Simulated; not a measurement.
# TiAu: crystal structure

TiAu in the cubic space group Pm3̄m, a = 3.222 Å. Cell and atoms were relaxed with PBEsol.

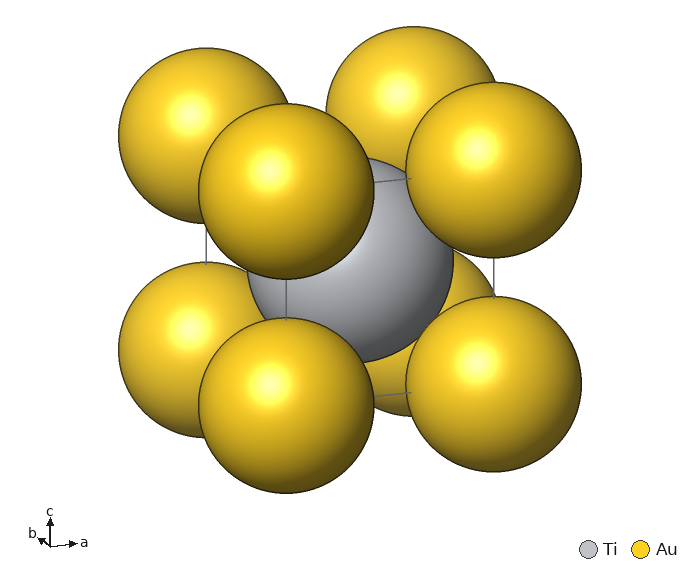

Balls are drawn so that nearest neighbours touch.

Each Ti has eight Au and six Ti neighbours, eight at 2.79 Å and six at 3.22 Å. Around each Au lie eight Ti, at the corners of a regular cube, 2.79 Å away.

The conventional cell holds 1 formula unit in 33.5 Å³, which makes a density of 12.15 g/cm³.

The run (cell relaxation, PBEsol, spin-polarised, TiAu, 2 atoms, k-mesh 16×16×16, cutoff 420 eV) took 30 s on 4 threads of Intel Xeon Platinum 8259CL at 2.50GHz (Skylake/Cascade Lake), shared host.
